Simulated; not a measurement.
# From HSE06 to G0W0: HfNCl (layers cut from the bulk crystal)

Aim: the quasiparticle gap of HfNCl (layers cut from the bulk crystal), starting from HSE06.

Calculated with the unnamed code; HSE06, then G0W0 on it, plane waves, PAW.

## Step 1: Set-up

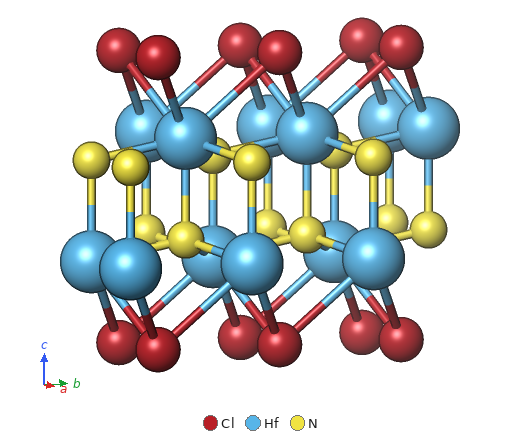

The cell as given, from the side, with the c axis up (chlorine red, hafnium blue, nitrogen yellow). 2×3×1 cells are drawn.

The cell holds 6 atoms: 2 Cl, 2 Hf and 2 N. Cell: a = 3.575 Å, b = 3.575 Å, c = 35.700 Å, α = 90.0°, β = 90.0°, γ = 120.0°. It derives from HfNCl. Vacuum lies along c.

The structure was relaxed with PBE-D3(BJ). The runs that relaxed it are not among those shown. Spin-orbit coupling is left out unless a step names it. The Coulomb interaction is cut off across the vacuum.

The logs state that the PAW files were generated under PBE.

## Step 2: The starting point: HSE06

HSE06 mixes in a quarter of exact exchange at short range.

This step: DFT, HSE06, plane waves, PAW; PAW set soft_1.

input.yaml

```yaml
crystal:
  lattice:
    - [3.5745666342, 0.0, 0.0]
    - [-1.7872833171, 3.0956655128, 0.0]
    - [0.0, 0.0, 35.7]
  atoms:
    - { symbol: Cl, position: [0.6085988833, 0.3914011167, 0.4126051116] }
    - { symbol: Hf, position: [0.9419322167, 0.0580677833, 0.4633982481] }
    - { symbol: "N", position: [0.27526555, 0.72473445, 0.4759285467] }
    - { symbol: "N", position: [0.9419322167, 0.0580677833, 0.5240714533] }
    - { symbol: Hf, position: [0.27526555, 0.72473445, 0.5366017519] }
    - { symbol: Cl, position: [0.6085988833, 0.3914011167, 0.5873948884] }
  periodic: [true, true, false]
kpoints:
  mp_grid: { grid: [6, 6, 1] }
  band_path:
    path:
      - [0.0, 0.0, 0.0]
      - [0.5, 0.0, 0.0]
      - [0.3333333333, 0.3333333333, 0.0]
      - [0.05, 0.0, 0.0]
    npoints: 1
hamiltonian:
  xc: hse06
  pseudopotentials: { kind: paw, paw: { folder: soft_1 } }
scf:
  occupations: { method: fixed }
  n_extra_bands: 6
  convergence: { dr2_threshold: 1.0e-10 }
output:
  eigenvalues: true
```

Command:

```sh
$ dft run input.yaml --threads 4 --pin off --max-ram 17510MiB --backend cpu --events-out ev --progress --plain --runs-dir out
```

Numbers of over 12 decimals in the logs are rounded to 6 here.

Log:

```text
scf.n_extra_bands = 6 over 38 filled bands (N_el = 76.0): the run solves 44 bands
Engine: dft, aarch64-unknown-linux-gnu
Pseudopotentials: kind: paw
Pseudopotential: Cl, paw, valence charge 7, recommended cutoff 420 eV (normal), soft_1/Cl.paw
Pseudopotential: Hf, paw, valence charge 26, recommended cutoff 420 eV (normal), soft_1/Hf.paw
Pseudopotential: N, paw, valence charge 5, recommended cutoff 420 eV (normal), soft_1/N.paw
Functional definition: HSE06
  parameter a = 0.25
  parameter omega = 0.11/bohr
  exchange = pbe_x - a*pbe_x_sr(omega) + a*exact_x_sr(omega)
  correlation = pbe_c
davidson cushion auto → on  (no smearing: the cushion is to keep the highest requested band from converging to the state above it; pin scf.eigensolver.cushion to override)
Crystal: 6 atoms, lattice volume = 395.044 Å³
Basis set: ecut = 420 eV, 7613 PW (Γ)
Bands: 44, of which v1, the nominal top of the filled ones, is band 38 counted from 1 (37 counted from 0)
Symmetry: 12 space group operations
Space group: P-3m1 (ITA 164), of the structure as read, at distance tolerance 7.3e-5 Å
k-points: 7 of 36
Non-local potential: Cl, projectors of the file, l = 0: 2, l = 1: 2, l = 2: 1
Non-local potential: Hf, projectors of the file, l = 0: 3, l = 1: 2, l = 2: 2, l = 3: 3
Non-local potential: N, projectors of the file, l = 0: 2, l = 1: 2, l = 2: 1
PAW form: soft (Blöchl's): semilocal exchange-correlation on the pseudo side does not see the compensation charge
PAW frozen core: Cl, regenerated for the run's functional, and the local potential with it (the file was generated under x = pbe(κ = 0.804, μ = 0.219515), c = pbe(β = 0.066725))
PAW frozen core: Hf, regenerated for the run's functional, and the local potential with it (the file was generated under x = pbe(κ = 0.804, μ = 0.219515), c = pbe(β = 0.066725))
PAW frozen core: N, regenerated for the run's functional, and the local potential with it (the file was generated under x = pbe(κ = 0.804, μ = 0.219515), c = pbe(β = 0.066725))
PAW one-centre angular grid: Cl, 110 points (default); XC on 64 Gauss nodes
PAW one-centre angular grid: Hf, 590 points (default); XC on 64 Gauss nodes
PAW one-centre angular grid: N, 110 points (default); XC on 64 Gauss nodes
Initial density: superposition of atomic densities (neutral atoms: chi_scale 0, normalization atom)
Initial wavefunctions: pseudopotential atomic-orbital guess
Functional: x = pbe(κ = 0.804, μ = 0.219515), c = pbe(β = 0.066725), warm-up for x = pbe(κ = 0.804, μ = 0.219515) + 0.25 (exact − pbe) at short range (hse, ω = 0.207870 Å⁻¹), c = pbe(β = 0.066725); HSE06 as pw.x's `hse` composes it (authors' and Libxc's form: `xc: wpbeh`)
iter 1 solved again at ethr=3.70e-2 eV; its pass at ethr=1.00e-1 eV (dr2=2.81e1 eV) is discarded
SCF iter   1: F=—  HF=-34389.447118 eV  |F-HF|=—  |Δ(HF+E_count)|=         —  Δρ=7.22e-2  dr2=2.82e1  ethr=3.70e-2  ⟨swp⟩=2.3  Hψ=1518  notcnv=0
preconditioner: auto → none  [insulator: Δε(μ)=2.878 eV  Ē_g=16.291 eV  n_scr=52 (ndim 8)  ℏωp=15.9 eV  f_vac=0.739]
SCF iter   2: F=—  HF=-34387.427464 eV  |F-HF|=—  |Δ(HF+E_count)|=    2.02e0  Δρ=7.03e-2  dr2=2.55e1  ethr=3.70e-2  ⟨swp⟩=5.0  Hψ=812  notcnv=0
iter 3 solved again at ethr=1.26e-3 eV; its pass at ethr=3.35e-2 eV (dr2=9.54e-1 eV) is discarded
SCF iter   3: F=—  HF=-34382.500874 eV  |F-HF|=—  |Δ(HF+E_count)|=    4.93e0  Δρ=1.28e-2  dr2=9.83e-1  ethr=1.26e-3  ⟨swp⟩=3.3  Hψ=1506  notcnv=0
SCF iter   4: F=—  HF=-34382.346615 eV  |F-HF|=—  |Δ(HF+E_count)|=   1.54e-1  Δρ=8.06e-3  dr2=1.53e-1  ethr=1.26e-3  ⟨swp⟩=3.3  Hψ=737  notcnv=0
SCF iter   5: F=—  HF=-34382.354899 eV  |F-HF|=—  |Δ(HF+E_count)|=   8.28e-3  Δρ=3.07e-3  dr2=5.63e-2  ethr=2.02e-4  ⟨swp⟩=4.0  Hψ=870  notcnv=0
SCF iter   6: F=—  HF=-34382.340467 eV  |F-HF|=—  |Δ(HF+E_count)|=   1.44e-2  Δρ=9.31e-4  dr2=6.18e-3  ethr=7.41e-5  ⟨swp⟩=3.0  Hψ=730  notcnv=0
SCF iter   7: F=—  HF=-34382.339694 eV  |F-HF|=—  |Δ(HF+E_count)|=   7.73e-4  Δρ=4.17e-4  dr2=1.24e-3  ethr=8.13e-6  ⟨swp⟩=4.1  Hψ=986  notcnv=0
SCF iter   8: F=-34382.339328 eV  HF=-34382.339468 eV  |F-HF|=1.40e-4  |Δ(HF+E_count)|=   2.25e-4  Δρ=1.53e-4  dr2=1.65e-4  ethr=1.63e-6  ⟨swp⟩=3.1  Hψ=711  notcnv=0
SCF 1 stopped early in 8 iterations: F = -34382.339328 eV  dr2 = 1.65e-4
  greatest PAW one-centre occupation: 0.999 electrons in one spin orbital (limit 2), on the Hf atom at site 4 (counted from 0), in its partial waves of l = 0
Initial density: handed on by an earlier stage of this run
Initial wavefunctions: those handed on with the density
Functional: x = pbe(κ = 0.804, μ = 0.219515) + 0.25 (exact − pbe) at short range (hse, ω = 0.207870 Å⁻¹), c = pbe(β = 0.066725); HSE06 as pw.x's `hse` composes it (authors' and Libxc's form: `xc: wpbeh`)
Exchange kernel: α = 0.2500, screened, ω = 0.2079 Å⁻¹, Wigner–Seitz truncation, v(0) = 1046.2465 eV·Å³, q-mesh 6×6×1, nearest image of the exchange supercell L = 21.45 Å, pair-density grid 24×24×240, without the augmentation charges, whose exchange is taken in its separable form by FFT convolution over the k-point mesh (the finest that the files' search goes to), smooth part of the exact exchange by density-matrix convolution
Frozen-core exchange: fock
[...]
preconditioner: auto → none  [insulator: Δε(μ)=3.450 eV  Ē_g=15.974 eV  n_scr=52 (ndim 8)  ℏωp=14.5 eV  f_vac=0.742]
[...]
SCF iter   6: F=—  HF=-34384.504708 eV  |F-HF|=—  |Δ(HF+E_count)|=   7.16e-4  Δρ=1.78e-4  dr2=1.77e-4  ethr=1.86e-8  ⟨swp⟩=5.9  Hψ=1293  notcnv=0
SCF iter   7: F=-34384.504654 eV  HF=-34384.504655 eV  |F-HF|=1.42e-6  |Δ(HF+E_count)|=   5.30e-5  Δρ=1.74e-5  dr2=3.61e-6  ethr=1.86e-8  ⟨swp⟩=4.3  Hψ=1067  notcnv=0
SCF 2 stopped early in 7 iterations: F = -34384.504654 eV  dr2 = 3.61e-6
  greatest PAW one-centre occupation: 1.001 electrons in one spin orbital (limit 2), on the Hf atom at site 4 (counted from 0), in its partial waves of l = 0
hybrid outer 1: dexx = +3.453e-2 eV, tail = 1.76e-3 eV
Exchange kernel: α = 0.2500, screened, ω = 0.2079 Å⁻¹, Wigner–Seitz truncation, v(0) = 1046.2465 eV·Å³, q-mesh 6×6×1, nearest image of the exchange supercell L = 21.45 Å, pair-density grid 24×24×240, without the augmentation charges, whose exchange is taken in its separable form by FFT convolution over the k-point mesh (the finest that the files' search goes to), smooth part of the exact exchange by density-matrix convolution
Frozen-core exchange: fock
SCF iter   1: F=—  HF=-34384.503735 eV  |F-HF|=—  |Δ(HF+E_count)|=         —  Δρ=4.54e-5  dr2=5.48e-6  ethr=1.16e-5  ⟨swp⟩=2.1  Hψ=680  notcnv=0
preconditioner: auto → none  [insulator: Δε(μ)=3.377 eV  Ē_g=15.681 eV  n_scr=52 (ndim 8)  ℏωp=14.5 eV  f_vac=0.742]
SCF iter   2: F=—  HF=-34384.503743 eV  |F-HF|=—  |Δ(HF+E_count)|=   8.33e-6  Δρ=1.94e-5  dr2=1.12e-6  ethr=6.50e-9  ⟨swp⟩=6.1  Hψ=1281  notcnv=0
SCF iter   3: F=—  HF=-34384.503743 eV  |F-HF|=—  |Δ(HF+E_count)|=   3.43e-7  Δρ=7.71e-6  dr2=1.59e-7  ethr=1.21e-9  ⟨swp⟩=3.3  Hψ=908  notcnv=0
SCF iter   4: F=—  HF=-34384.503743 eV  |F-HF|=—  |Δ(HF+E_count)|=   6.18e-7  Δρ=2.76e-6  dr2=3.09e-8  ethr=1.28e-10  ⟨swp⟩=6.7  Hψ=1128  notcnv=0  defer=3
iter 5 solved again at ethr=3.39e-12 eV; its pass at ethr=3.79e-11 eV (dr2=2.58e-9 eV) is discarded
SCF iter   5: F=—  HF=-34384.503743 eV  |F-HF|=—  |Δ(HF+E_count)|=   8.25e-9  Δρ=6.00e-7  dr2=3.61e-9  ethr=3.39e-12  ⟨swp⟩=3.1  Hψ=1599  notcnv=0
SCF iter   6: F=—  HF=-34384.503743 eV  |F-HF|=—  |Δ(HF+E_count)|=   1.31e-8  Δρ=3.16e-7  dr2=8.67e-10  ethr=3.33e-12  ⟨swp⟩=7.0  Hψ=988  notcnv=0  defer=15
SCF iter   7: F=-34384.503743 eV  HF=-34384.503743 eV  |F-HF|=3.64e-11  |Δ(HF+E_count)|=  2.62e-10  Δρ=7.30e-8  dr2=8.09e-11  ethr=1.92e-12 (applied; sched 1.10e-12)  ⟨swp⟩=4.7  Hψ=816  notcnv=0  defer=3
SCF 3 converged in 7 iterations: F = -34384.503743 eV  dr2 = 8.09e-11
hybrid outer 2: dexx = +3.754e-6 eV, tail = 1.78e-7 eV, Δε = 7.26e-3 eV (about 2.45e-4 eV left of the loop's levels)
NSCF: frozen V_eff on 4 k-points
hybrid SCF converged: 2 outer / 14 inner (+8 warm-up), last move |dexx| = 3.75e-6 eV, tail = 1.78e-7 eV
Stability not checked: this state was not tested for a lower state beside it, because the functional holds exact exchange (a hybrid, or Hartree-Fock), whose exchange loop this test does not read (fock_operator; see scf.lower_state_search)
Free energy (F): -34384.503743 eV
Frozen-core exchange: fock
Harris-Foulkes:  -34384.503743 eV  (|F-HF|=3.64e-11)
Internal energy: -34384.503743 eV  (E = F + TS)
E sigma→0 (E₀):  -34384.503743 eV
Fermi energy:    -7.437041 eV
--- Per-component energies (eV) ---
  E_band       = -1777.306730
  E_kinetic    = 1369.965490
  E_local      = -338352.431345  (includes V_loc(G=0)·N_el)
  E_nonlocal   = 225.498436
  E_hartree    = 168094.168262
  E_xc         = -689.706961
  E_vxc        = -708.417490  (∫ρ·V_xc dr)
  E_exx        = -288.461060  (= α·E_x^exact, valence–valence)
  E_paw        = -16836.890601  (= ΣΔE_a)
  E_vpaw       = 76.663321  (= ΣTr[D̂ρ^β])
  E_aug_tail   = 0.002011  (compensation charges beyond the density's cutoff)
  E_ewald      = 152091.314154
  E_core_change = 2.037871  (= ΣΔE_core)
  E_smearing   = -0.000000  (= −TS)
  E_closure    = -0.000000  (closes the sum)
  Σ components = -34384.503743   (vs F -34384.503743, Δ=7.28e-12)
--- Band table (eV; the first three rows and the last of 7) ---
  k-point 0: bands = [... 34 lower, -8.9285, -8.8986, -8.8986, -7.4370, -2.7102, -2.7102, -2.4427, -1.4942, ... 2 higher]
  k-point 1: bands = [... 34 lower, -9.2987, -9.2889, -8.9215, -7.6108, -2.5887, -2.5340, -2.0270, -1.2586, ... 2 higher]
  k-point 2: bands = [... 34 lower, -9.5987, -9.1020, -8.7067, -8.0366, -2.2319, -2.1499, -1.5918, -0.8568, ... 2 higher]
  k-point 6: bands = [... 34 lower, -9.8980, -8.9084, -8.9084, -7.7026, -4.0591, -2.7177, -0.7911, -0.7911, ... 2 higher]
  the weakly bound empty levels are not read free of the cell's end (exact_exchange)
```

Wall time 1.9 min (4 threads of Arm Neoverse V2, shared host); peak memory 6.4 GiB.

This step gave:

| Quantity | Value |
| --- | --- |
| gap | 3.378 eV |
| valence top at | Γ |
| conduction bottom at | K |
| least direct gap | 3.644 eV |
| cell height | 35.7 Å |
| thickness between outer atoms | 6.240 Å |
| ionisation potential (top face) | 7.437 eV |
| electron affinity (top face) | 4.059 eV |
| exact-exchange fraction | 0.25 |

Over mesh and listed points the gap is 3.378 eV, from k = Γ to k = (0.333, 0.333, 0.000). The least direct gap found is 3.644 eV, at k = (0.333, 0.333, 0.000).

(Continued in part 2 of 2.)

[Paths, hosts, dates, memory and timing lines, banners, echoed tables and standing remarks are left out of the program output.]

[Logs are printed without paths, hosts, clocks, repeated set-up lines and the standing remarks that a program may print on its own settings, such as how far it seeks lower states.]

[Runs of the session that timed out or met a known fault of the program may be left out.]

[Cells called generated may have been cut or substituted from an entry of the Crystallography Open Database or the Materials Project.]

[Hosts, paths, dates, database ids (printed as entryN), source tags and the programs' standing remarks are cut or masked in the printed files.]
